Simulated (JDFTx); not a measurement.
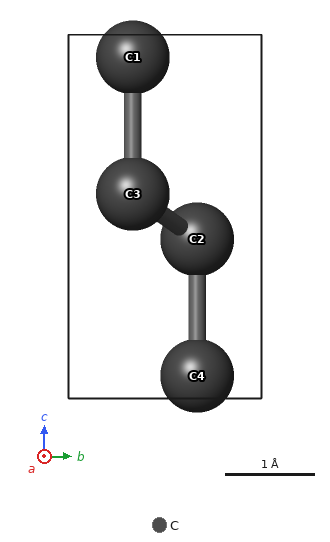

*The structure (ball-and-stick view of the cell of the calculation, along the a axis; atoms are numbered from 1 in the order of the input).*

C: converge calculation

- system: C (P6₃/mmc, 4 atoms in the cell)
- method: Kohn-Sham DFT of a periodic cell, RPBE, PseudoDojo-SR-PBE-0.4.1-standard, no spin polarisation (JDFTx 1.7.0 (patched build))

The structure derives from an entry of the Crystallography Open Database.

Input file:
```
include C.lattice
coords-type Lattice
include C.ionpos

ion-species pseudo/C.upf
elec-cutoff 41 328
elec-ex-corr gga-x-rpbe gga-c-pbe
kpoint-folding 8 8 5
elec-smearing Fermi 0.0018374661
elec-n-bands 14
electronic-SCF nIterations 100 energyDiffThreshold 1e-09
electronic-minimize nIterations 30 energyDiffThreshold 1e-7
converge-empty-states yes
forces-output-coords Cartesian

dump-name run.$VAR
dump End Ecomponents EigStats BandEigs Kpoints Forces Stress
```

File C.lattice:
```
lattice \
    4.7660782589    -2.3830391295     0.0000000000 \
    0.0000000000     4.1275448487     0.0000000000 \
    0.0000000000     0.0000000000     7.7830260169
```

File C.ionpos:
```
ion C      0.6666666667     0.3333333333     0.9375000000 1
ion C      0.3333333333     0.6666666667     0.4375000000 1
ion C      0.6666666667     0.3333333333     0.5625000000 1
ion C      0.3333333333     0.6666666667     0.0625000000 1
```

Launch command:
```bash
jdftx -c 1 -i C.in -o C.out
```

Log:
```
*************** JDFTx 1.7.0 (patched build) ***************

Input parsed successfully to the following command list (including defaults):
[... the input with its defaults ...]

---------- Setting up symmetries ----------

Found 24 point-group symmetries of the bravais lattice
Found 24 space-group symmetries with basis
Applied RMS atom displacement 2.7517e-10 bohrs to make symmetries exact.

---------- Initializing the Grid ----------
R =
[      4.76608     -2.38304            0  ]
[            0      4.12754            0  ]
[            0            0      7.78303  ]
unit cell volume = 153.109
G =
[    1.31831   0.761129         -0  ]
[          0    1.52226          0  ]
[          0         -0   0.807293  ]
Minimum fftbox size, Smin = [  40  40  64  ]
Chosen fftbox size, S = [  40  40  64  ]

---------- Initializing tighter grid for wavefunction operations ----------
R =
[      4.76608     -2.38304            0  ]
[            0      4.12754            0  ]
[            0            0      7.78303  ]
unit cell volume = 153.109
G =
[    1.31831   0.761129         -0  ]
[          0    1.52226          0  ]
[          0         -0   0.807293  ]
Minimum fftbox size, Smin = [  28  28  48  ]
Chosen fftbox size, S = [  28  28  48  ]

---------- Exchange Correlation functional ----------
Initialized LibXC exchange functional 'Hammer, Hansen, and Norskov'
Initialized LibXC correlation functional 'Perdew, Burke & Ernzerhof'

---------- Setting up pseudopotentials ----------
Width of ionic core gaussian charges (only for fluid interactions / plotting) set to 0

Reading pseudopotential file 'pseudo/C.upf':
  'C' pseudopotential, 'PBE' functional
  Generated using ONCVPSP code by D. R. Hamann
  4 valence electrons, 2 orbitals, 4 projectors, 1001 radial grid points, with lMax = 1
    2S    l: 0   occupation:  2.0   eigenvalue: -0.505335
    2P    l: 1   occupation:  2.0   eigenvalue: -0.194238
  Core radius for overlap checks: 1.21 bohrs.

Initialized 1 species with 4 total atoms.

Folded 1 k-points by 8x8x5 to 320 k-points.

---------- Setting up k-points, bands, fillings ----------
Reduced to 30 k-points under symmetry.
Computing the number of bands and number of electrons
Calculating initial fillings.
nElectrons:  16.000000   nBands: 14   nStates: 30

----- Setting up reduced wavefunction bases (one per k-point) -----
average nbasis = 1919.716 , ideal nbasis = 1919.867

---------- Setting up ewald sum ----------
Optimum gaussian width for ewald sums = 1.693950 bohr.
Real space sum over 1089 unit cells with max indices [  5  5  4  ]
Reciprocal space sum over 2873 terms with max indices [  6  6  8  ]

---------- Allocating electronic variables ----------
Initializing wave functions:  linear combination of atomic orbitals
C pseudo-atom occupations:   s ( 2 )  p ( 2 )
	FillingsUpdate:  mu: +0.650641820  nElectrons: 16.000000
LCAOMinimize: Iter:   0  F: -22.7423874542558124  |grad|_K:  3.837e-04  alpha:  1.000e+00
	FillingsUpdate:  mu: +0.649361105  nElectrons: 16.000000
LCAOMinimize: Iter:   1  F: -22.7430016200340077  |grad|_K:  4.168e-06  alpha:  9.623e-01  linmin:  8.927e-02  cgtest: -2.074e-01
	FillingsUpdate:  mu: +0.649357944  nElectrons: 16.000000
LCAOMinimize: Iter:   2  F: -22.7430016844157699  |grad|_K:  8.884e-07  alpha:  8.944e-01  linmin:  5.863e-05  cgtest:  2.137e-01
LCAOMinimize: Encountered beta<0, resetting CG.
	FillingsUpdate:  mu: +0.649360906  nElectrons: 16.000000
LCAOMinimize: Iter:   3  F: -22.7430016877025736  |grad|_K:  4.407e-09  alpha:  9.606e-01  linmin: -5.780e-03  cgtest:  1.273e-02
LCAOMinimize: Encountered beta<0, resetting CG.
LCAOMinimize: Converged (|Delta F|<1.000000e-06 for 2 iters).

-------- Electronic minimization -----------
Will mix electronic density at each iteration.
	FillingsUpdate:  mu: +0.649360906  nElectrons: 16.000000
	FillingsUpdate:  mu: +0.586170310  nElectrons: 16.000000
SCF: Cycle:  0   F: -22.860330998615733   dF: -1.173e-01   |Residual|: 9.881e-02   |deigs|: 4.962e-02
	FillingsUpdate:  mu: +0.588330619  nElectrons: 16.000000
SCF: Cycle:  1   F: -22.861661217110978   dF: -1.330e-03   |Residual|: 5.058e-02   |deigs|: 6.689e-03
	FillingsUpdate:  mu: +0.592765110  nElectrons: 16.000000
SCF: Cycle:  2   F: -22.862062498803915   dF: -4.013e-04   |Residual|: 5.552e-03   |deigs|: 8.160e-03
	FillingsUpdate:  mu: +0.593249684  nElectrons: 16.000000
SCF: Cycle:  3   F: -22.862069821669522   dF: -7.323e-06   |Residual|: 2.141e-03   |deigs|: 3.160e-04
	FillingsUpdate:  mu: +0.593820634  nElectrons: 16.000000
SCF: Cycle:  4   F: -22.862071450191127   dF: -1.629e-06   |Residual|: 3.777e-04   |deigs|: 2.570e-04
	FillingsUpdate:  mu: +0.593866796  nElectrons: 16.000000
SCF: Cycle:  5   F: -22.862071628271622   dF: -1.781e-07   |Residual|: 9.902e-05   |deigs|: 4.478e-05
	FillingsUpdate:  mu: +0.593906889  nElectrons: 16.000000
SCF: Cycle:  6   F: -22.862071678754194   dF: -5.048e-08   |Residual|: 3.373e-05   |deigs|: 2.836e-05
	FillingsUpdate:  mu: +0.593910946  nElectrons: 16.000000
SCF: Cycle:  7   F: -22.862071692569007   dF: -1.381e-08   |Residual|: 1.692e-05   |deigs|: 2.710e-05
	FillingsUpdate:  mu: +0.593908970  nElectrons: 16.000000
SCF: Cycle:  8   F: -22.862071697140220   dF: -4.571e-09   |Residual|: 3.123e-06   |deigs|: 2.473e-05
	FillingsUpdate:  mu: +0.593908734  nElectrons: 16.000000
SCF: Cycle:  9   F: -22.862071698563522   dF: -1.423e-09   |Residual|: 1.697e-06   |deigs|: 2.001e-05
	FillingsUpdate:  mu: +0.593908589  nElectrons: 16.000000
SCF: Cycle: 10   F: -22.862071699086787   dF: -5.233e-10   |Residual|: 1.057e-06   |deigs|: 1.817e-05
	FillingsUpdate:  mu: +0.593908723  nElectrons: 16.000000
SCF: Cycle: 11   F: -22.862071699227535   dF: -1.407e-10   |Residual|: 3.277e-07   |deigs|: 1.304e-05
SCF: Converged (|Delta E|<1.000000e-09 for 2 iters).

Setting wave functions to eigenvectors of Hamiltonian
Converging empty states (this may take a while):
EmptyStates: None of the convergence criteria satisfied.
|deigs|: 1.840e-04

# Stress tensor in Cartesian coordinates [Eh/a0^3]:
[  9.49215e-05            0            0  ]
[            0  9.49215e-05            0  ]
[            0            0 -0.000739321  ]

# Ionic positions in lattice coordinates:
ion C   0.666666666666667   0.333333333333333   0.937500000000000 1
ion C   0.333333333333333   0.666666666666667   0.437500000000000 1
ion C   0.666666666666667   0.333333333333333   0.562500000000000 1
ion C   0.333333333333333   0.666666666666667   0.062500000000000 1

# Forces in Cartesian coordinates:
force C  -0.000000000000000  -0.000000000000000  -0.000804889343844 1
force C   0.000000000000000   0.000000000000000  -0.000804889343844 1
force C   0.000000000000000  -0.000000000000000   0.000804889343844 1
force C   0.000000000000000  -0.000000000000000   0.000804889343844 1

# Energy components:
   Eewald =      -25.5367483187143698
       EH =        1.9825949702631003
     Eloc =       -7.6752088407548973
      Enl =       -1.1344182934686655
      Exc =       -8.6978597378937632
 Exc_core =        1.2185130652428242
       KE =       16.9810554560982396
-------------------------------------
     Etot =      -22.8620716992275348
       TS =        0.0000000000000013
-------------------------------------
        F =      -22.8620716992275348

IonicMinimize: Iter:   0  F: -22.862071699227535  |grad|_K:  4.647e-04
IonicMinimize: None of the convergence criteria satisfied after 0 iterations.

#--- Lowdin population analysis ---
# oxidation-state C +0.015 +0.015 +0.015 +0.015

Dumping 'run.eigStats' ...
	eMin: -0.297803 at state 0 ( [ +0.000000 +0.000000 +0.000000 ] spin 0 )
	HOMO: +0.502024 at state 0 ( [ +0.000000 +0.000000 +0.000000 ] spin 0 )
	mu  : +0.593909
	LUMO: +0.645501 at state 27 ( [ +0.250000 +0.375000 +0.000000 ] spin 0 )
	eMax: +1.032105 at state 9 ( [ +0.000000 +0.375000 +0.000000 ] spin 0 )
	HOMO-LUMO gap: +0.143478
	Optical gap  : +0.176890 at state 0 ( [ +0.000000 +0.000000 +0.000000 ] spin 0 )
WARNING: the last solve of the electrons (or of bands or displaced states from it) ended unconverged.
Done!
```

Results in brief:

| quantity | value |
| --- | --- |
| outcome | converged |
| space group (tolerance 0.01 Å) | P6₃/mmc (194) |
| electrons treated | 16 |
| free energy | −622.1087 eV |
| gap on the k-point mesh | 3.90 eV |
| pressure | 5.39 GPa |
| largest force (length of the vector) | 0.041 eV/Å |
| hardware | 1 thread of Arm Neoverse V1, 24 GiB of memory available, shared host |
| wall time | 33 s |
| peak memory | 0.08 GiB |

Notes on the run: WARNING: the last solve of the electrons (or of bands or displaced states from it) ended unconverged.
